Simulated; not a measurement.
# Geometry relaxation, with input and output: AlH$_{2}$ClO$_{2}$

- system: AlH$_{2}$ClO$_{2}$
- method: RKS PBE0-D4/def2-SVP

The input holds or restrains some coordinates. Figures and captions count atoms from 1; the log counts them from 0 in places.

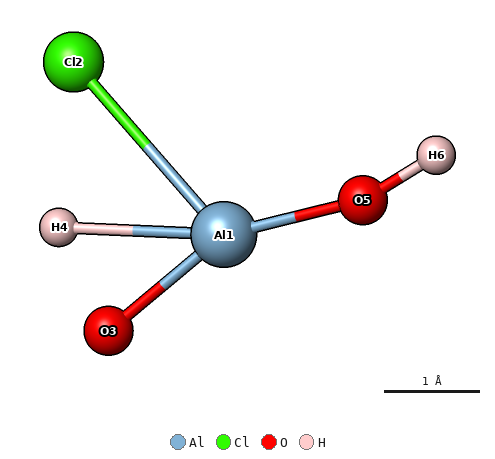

**Figure 1.** The structure as given in the input (ball-and-stick view, seen at a tilt; atoms are numbered from 1 in the order of the input). Sticks mark near contacts.

### Summary

- outcome: converged under the restraints of the input
- total energy: −23227.7549 eV
- mean-field energy: −23227.6639 eV
- dispersion energy: −0.0910 eV
- SCF solution under orbital rotations: stable
- largest force (length of the vector) at the end, held atoms and coordinates included: 3.350 eV/Å
- dipole moment: 4.08 D
- hardware: 2 threads of Arm Neoverse V2, 23 GiB of memory available, shared host
- wall time: 14 s (CPU time 26 s)
- peak memory: 0.14 GiB

### Input file
```yaml
crystal:
  periodic: [false, false, false]
  atoms:
    - {symbol: Al, position_ang: [0.090100, -0.112900, -0.361800]}
    - {symbol: Cl, position_ang: [0.107100, 0.088500, 2.232100]}
    - {symbol: O, position_ang: [1.280800, -1.197800, -0.101700]}
    - {symbol: H, position_ang: [1.047400, -0.881300, 1.107500]}
    - {symbol: O, position_ang: [-0.927000, 0.748300, -1.292700]}
    - {symbol: H, position_ang: [-1.598500, 1.355200, -1.583400]}
basis:
  gaussian: {orbitals: def2-SVP}
hamiltonian: {xc: pbe0, dispersion: d4}
relax: {f_tol: 0.08, max_steps: 120, escape_saddle: false, constraints: [{distance: [1, 3]}, {distance: [0, 1]}, {distance: [2, 3]}]}
```

Command:
```bash
dft run in.yaml --threads 2 --pin off --events-out ev --progress --plain --max-ram 4352MiB
```

### Output
```
Functional definition: PBE0
  name "PBE0"
  cite "Adamo & Barone, J. Chem. Phys. 110, 6158 (1999) doi:10.1063/1.478522"
  cite "Perdew, Burke & Ernzerhof, Phys. Rev. Lett. 77, 3865 (1996) doi:10.1103/PhysRevLett.77.3865"
  parent pbe
  parameter a = 0.25
  parameter kappa = 0.804
  parameter beta = 0.06672455060314922
  exchange = (1 - a)*pbe_x(kappa = kappa, mu = beta*pi^2/3) + a*exact_x
  correlation = pbe_c(beta = beta)
732 factors; integrals over basis functions are off by at most 4.3e-4 eV
mean field evaluation 1: about -23217.7508 eV, gradient 7.4e1 eV
mean field evaluation 2: about -23178.6471 eV, gradient 1.5e2 eV
mean field evaluation 4: about -23227.4259 eV, gradient 9.7e0 eV
mean field evaluation 8: about -23227.5877 eV, gradient 1.6e-1 eV
mean field evaluation 16: about -23227.5878 eV, gradient 1.0e-5 eV
mean field -23227.58777635 eV, -853.5981065563 hartree, gradient 1.0e-5 eV, S^2 0.000000; 0 other end points of the search recorded, 0 dependent functions left out
the calculation of the forces begins
reference -23227.58780297 eV, -853.5981075347 hartree; 24, 24 occupied and 50, 50 virtual orbitals, 732 factors
relax step   1: F+E_penalty+E_count = -23227.67876459 eV  Δ(F+E_penalty+E_count) = +0.000e0 eV  max|allowed force component| = 8.025e-1 eV/Å  Δτ_max = 0.0000 Å  (25 SCF iters, accepted)
  distance Cl 1 - H 3 held at 1.757669 Å   reaction = -4.5743e-1 eV/Å
  distance Al 0 - Cl 1 held at 2.601763 Å   reaction = +1.8749e0 eV/Å
  distance O 2 - H 3 held at 1.271539 Å   reaction = +2.6815e0 eV/Å
these checks for a lower state are left out or cut short: starts, cluster_reference, orbital_swaps, neighbouring_geometries, increment
732 factors; integrals over basis functions are off by at most 4.3e-4 eV
mean field -23227.62492327 eV, -853.5994716803 hartree, gradient 2.1e-5 eV, S^2 0.000000; 0 other end points of the search recorded, 0 dependent functions left out
[... from here on the field's lines of each further geometry are left out, up to the last ...]
relax step   2: F+E_penalty+E_count = -23227.71607948 eV  Δ(F+E_penalty+E_count) = -3.731e-2 eV  max|allowed force component| = 4.149e-1 eV/Å  Δτ_max = 0.0514 Å  (27 SCF iters, accepted)
relax step   3: F+E_penalty+E_count = -23227.72406158 eV  Δ(F+E_penalty+E_count) = -7.982e-3 eV  max|allowed force component| = 1.206e-1 eV/Å  Δτ_max = 0.0198 Å  (27 SCF iters, accepted)
relax step   4: F+E_penalty+E_count = -23227.72485066 eV  Δ(F+E_penalty+E_count) = -7.891e-4 eV  max|allowed force component| = 1.072e-1 eV/Å  Δτ_max = 0.0036 Å  (23 SCF iters, accepted)
relax step   5: F+E_penalty+E_count = -23227.73106888 eV  Δ(F+E_penalty+E_count) = -6.218e-3 eV  max|allowed force component| = 1.529e-1 eV/Å  Δτ_max = 0.0377 Å  (27 SCF iters, accepted)
relax step   6: F+E_penalty+E_count = -23227.63080207 eV  Δ(F+E_penalty+E_count) = +1.003e-1 eV  max|allowed force component| = 2.139e0 eV/Å  Δτ_max = 0.1987 Å  (32 SCF iters, rejected (line search))
relax step   7: F+E_penalty+E_count = -23227.74652100 eV  Δ(F+E_penalty+E_count) = -1.545e-2 eV  max|allowed force component| = 1.054e-1 eV/Å  Δτ_max = 0.0993 Å  (28 SCF iters, accepted)
relax step   8: F+E_penalty+E_count = -23227.75270195 eV  Δ(F+E_penalty+E_count) = -6.181e-3 eV  max|allowed force component| = 1.264e-1 eV/Å  Δτ_max = 0.0612 Å  (27 SCF iters, accepted)
relax step   9: F+E_penalty+E_count = -23227.75165700 eV  Δ(F+E_penalty+E_count) = +1.045e-3 eV  max|allowed force component| = 5.844e-1 eV/Å  Δτ_max = 0.0982 Å  (28 SCF iters, rejected (line search))
the calculation of the forces begins
reference -23227.66390712 eV, -853.6009043106 hartree; 24, 24 occupied and 50, 50 virtual orbitals, 732 factors
relax step  10: F+E_penalty+E_count = -23227.75483245 eV  Δ(F+E_penalty+E_count) = -2.130e-3 eV  max|allowed force component| = 7.374e-2 eV/Å  Δτ_max = 0.0491 Å  (27 SCF iters, accepted)
  distance Cl 1 - H 3 held at 1.757669 Å   reaction = -5.2260e-1 eV/Å
  distance Al 0 - Cl 1 held at 2.601763 Å   reaction = +1.8703e0 eV/Å
  distance O 2 - H 3 held at 1.271539 Å   reaction = +2.9129e0 eV/Å
732 factors; integrals over basis functions are off by at most 4.3e-4 eV
mean field evaluation 96: about -23227.6639 eV, gradient 1.2e-5 eV
```

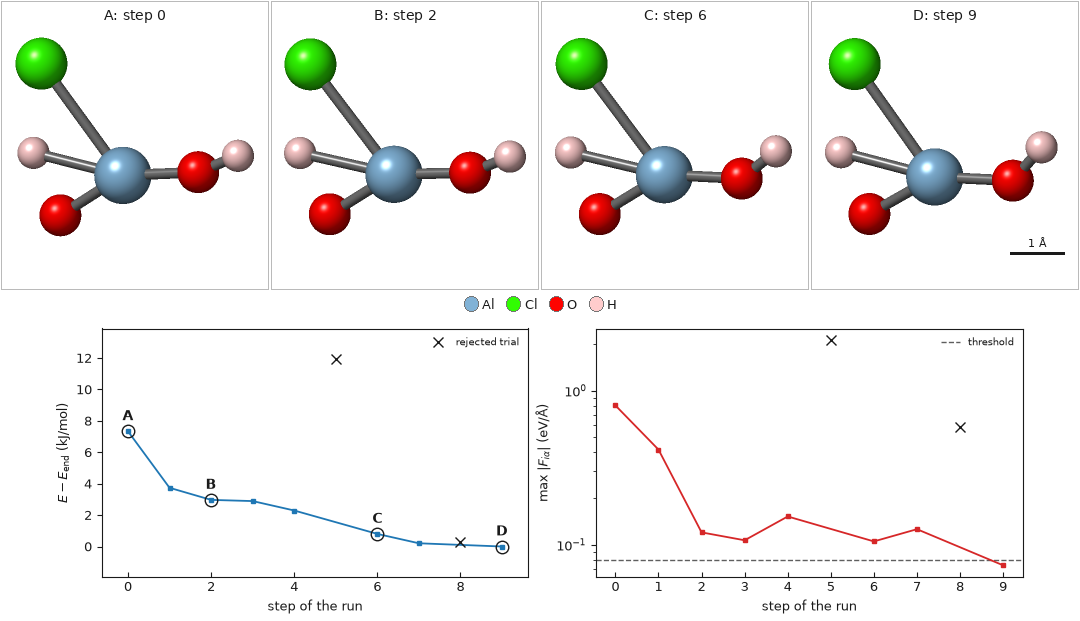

**Figure 2.** Frames of the restrained relaxation (ball-and-stick view, seen at a tilt) above the curves, on which the letters mark them (the first geometry is step 0 here and step 1 in the log).

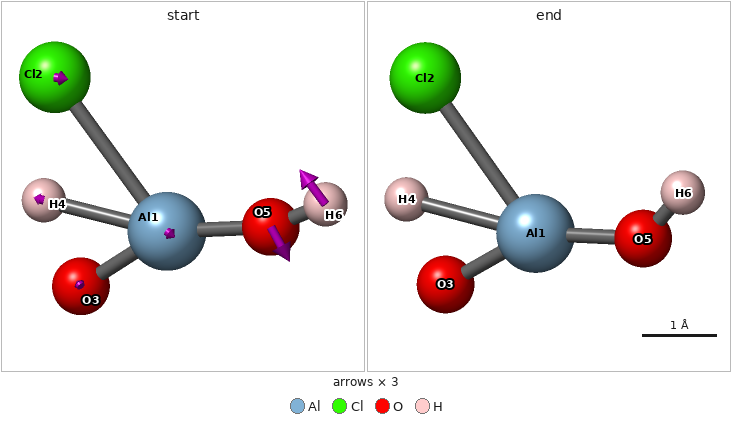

**Figure 3.** Before (left) and after (right) the restrained relaxation, at one scale (ball-and-stick view, seen at a tilt). The pink arrows give the displacements, magnified 3 times. H6 moves most after the best rigid fit: 0.20 Å. By element the largest moves are H 0.20 Å, O 0.18 Å, Cl 0.07 Å, Al 0.05 Å. Among the contacts that change: Al1–H4 1.915 → 2.002 Å, Al1–O5 1.626 → 1.662 Å, Al1–O3 1.632 → 1.666 Å, O5–H6 0.951 → 0.958 Å. Among the angles that change: Al1–O5–H6 162.8° → 135.2°, Cl2–Al1–O5 122.3° → 126.3°, H4–Al1–O5 164.8° → 168.8°. Over 9 geometry steps the energy falls by 7.34 kJ/mol. The largest force component left free by the constraints goes from 0.8 to 0.074 eV/Å. The line search rejected the trial steps at points 5, 8 (counted from 0) and went back. (Atoms are counted from 1 in the order of the input.)

```
mean field -23227.66388071 eV, -853.6009033401 hartree, gradient 1.3e-5 eV, S^2 0.000000; 1 other end points of the search recorded, 0 dependent functions left out
the calculation of the forces begins
reference -23227.66390712 eV, -853.6009043106 hartree; 24, 24 occupied and 50, 50 virtual orbitals, 732 factors
Total energy: -23227.75485886 eV, -853.6042467253 hartree
Atom 0 at     0.079633    -0.103909    -0.407895 Å, force    -0.035156     0.102216     1.875994 eV/Å
Atom 1 at     0.066200     0.109832     2.185038 Å, force    -0.268342     0.177040    -1.549445 eV/Å
Atom 2 at     1.279044    -1.209468    -0.067761 Å, force    -0.406729     0.799751     2.766701 eV/Å
Atom 3 at     1.077839    -0.881383     1.144134 Å, force     0.697762    -1.088634    -3.090437 eV/Å
Atom 4 at    -0.908547     0.710266    -1.468102 Å, force    -0.054755     0.073743    -0.026083 eV/Å
Atom 5 at    -1.594270     1.374662    -1.385414 Å, force     0.067220    -0.064117     0.023271 eV/Å
Dipole moment:    -0.507394     0.464591    -0.497352 e Å
```

### Trajectory as extended XYZ (Å, eV, eV/Å), 10 frames, from step=1 to step=10
```
6
Properties=species:S:1:pos:R:3:forces:R:3 step=1 energy=-23227.67877
Al    0.0901   -0.1129   -0.3618   -0.7902   0.8738   1.7109
Cl    0.1071    0.0885    2.2321   -0.1953   0.0407  -1.6788
O     1.2808   -1.1978   -0.1017    0.2535   0.0075   2.9556
H     1.0474   -0.8813    1.1075    0.9969  -1.1412  -2.6456
O    -0.9270    0.7483   -1.2927   -0.3019   0.2486  -0.4105
H    -1.5985    1.3552   -1.5834    0.0370  -0.0294   0.0684
6
Properties=species:S:1:pos:R:3:forces:R:3 step=2 energy=-23227.71608
Al    0.0733   -0.0994   -0.3634   -0.3411   0.4767   1.8812
Cl    0.1199    0.0765    2.2319   -0.2601   0.1080  -1.5641
O     1.2762   -1.1920   -0.0866   -0.0199   0.2537   2.8686
H     1.0798   -0.9081    1.1371    0.7367  -0.9288  -2.9867
O    -0.9395    0.7592   -1.3118   -0.1067   0.0779  -0.2529
H    -1.6098    1.3638   -1.6071   -0.0089   0.0125   0.0539
6
Properties=species:S:1:pos:R:3:forces:R:3 step=3 energy=-23227.72406
Al    0.0645   -0.0912   -0.3609   -0.0241   0.1816   1.9129
Cl    0.1268    0.0695    2.2351   -0.2997   0.1515  -1.5266
O     1.2784   -1.1946   -0.0789   -0.3653   0.5812   2.7900
H     1.0931   -0.9176    1.1482    0.6685  -0.8902  -3.1135
O    -0.9463    0.7648   -1.3239    0.0400  -0.0470  -0.1206
H    -1.6165    1.3692   -1.6196   -0.0194   0.0229   0.0577
6
Properties=species:S:1:pos:R:3:forces:R:3 step=4 energy=-23227.72485
Al    0.0620   -0.0901   -0.3586    0.0458   0.1278   1.9097
Cl    0.1287    0.0688    2.2374   -0.3110   0.1553  -1.5316
O     1.2798   -1.1943   -0.0791   -0.4522   0.6444   2.7874
H     1.0921   -0.9183    1.1479    0.6895  -0.8948  -3.1200
O    -0.9456    0.7646   -1.3274    0.0449  -0.0531  -0.1072
H    -1.6171    1.3693   -1.6201   -0.0170   0.0205   0.0616
6
Properties=species:S:1:pos:R:3:forces:R:3 step=5 energy=-23227.73107
Al    0.0554   -0.0832   -0.3537    0.1388   0.0416   1.9163
Cl    0.1302    0.0681    2.2426   -0.3399   0.1816  -1.5382
O     1.2740   -1.1893   -0.0815   -0.4638   0.6578   2.8332
H     1.0891   -0.9161    1.1465    0.7035  -0.9092  -3.1524
O    -0.9338    0.7519   -1.3609    0.1144  -0.1161  -0.0830
H    -1.6150    1.3686   -1.5929   -0.1529   0.1443   0.0240
6
Properties=species:S:1:pos:R:3:forces:R:3 step=6 energy=-23227.63080 accepted=F
Al    0.0386   -0.0665   -0.3507    0.2406  -0.0723   1.6117
Cl    0.1179    0.0813    2.2457   -0.4492   0.2776  -1.5721
O     1.2564   -1.1739   -0.0856   -0.4517   0.6553   3.0583
H     1.0702   -0.9012    1.1424    0.8034  -1.0031  -3.2706
O    -0.8711    0.6846   -1.5371   -2.1388   2.0043   0.5220
H    -1.6121    1.3757   -1.4147    1.9957  -1.8617  -0.3493
6
Properties=species:S:1:pos:R:3:forces:R:3 step=7 energy=-23227.74652
Al    0.0631   -0.0911   -0.3712    0.0054   0.1517   1.8064
Cl    0.1078    0.0872    2.2241   -0.3333   0.1765  -1.5564
O     1.2775   -1.1932   -0.0771   -0.4577   0.6607   2.8452
H     1.0777   -0.9052    1.1452    0.7599  -0.9662  -3.1278
O    -0.9126    0.7273   -1.4273   -0.0796   0.0684  -0.0557
H    -1.6136    1.3749   -1.4937    0.1053  -0.0910   0.0884
6
Properties=species:S:1:pos:R:3:forces:R:3 step=8 energy=-23227.75270
Al    0.0712   -0.1000   -0.3943    0.1106   0.0606   1.9371
Cl    0.0866    0.1045    2.1994   -0.3115   0.1592  -1.5419
O     1.2840   -1.1987   -0.0710   -0.5213   0.7180   2.7871
H     1.0727   -0.9000    1.1468    0.7641  -0.9721  -3.1255
O    -0.9080    0.7198   -1.4479   -0.1264   0.1096  -0.1076
H    -1.6065    1.3745   -1.4330    0.0844  -0.0752   0.0507
6
Properties=species:S:1:pos:R:3:forces:R:3 step=9 energy=-23227.75166 accepted=F
Al    0.0831   -0.1149   -0.4198    0.0559   0.1172   1.8799
Cl    0.0570    0.1303    2.1703   -0.2827   0.1245  -1.5727
O     1.2938   -1.2062   -0.0675   -0.6003   0.7765   2.7633
H     1.0549   -0.8850    1.1394    0.8692  -1.0518  -3.0410
O    -0.8967    0.7066   -1.4865   -0.5844   0.5508   0.0827
H    -1.5921    1.3693   -1.3360    0.5423  -0.5171  -0.1122
6
Properties=species:S:1:pos:R:3:forces:R:3 step=10 energy=-23227.75483
Al    0.0796   -0.1039   -0.4079   -0.0352   0.1022   1.8760
Cl    0.0662    0.1098    2.1850   -0.2683   0.1770  -1.5494
O     1.2790   -1.2095   -0.0678   -0.4067   0.7998   2.7667
H     1.0778   -0.8814    1.1441    0.6978  -1.0886  -3.0904
O    -0.9085    0.7103   -1.4681   -0.0548   0.0737  -0.0261
H    -1.5943    1.3747   -1.3854    0.0672  -0.0641   0.0233
```
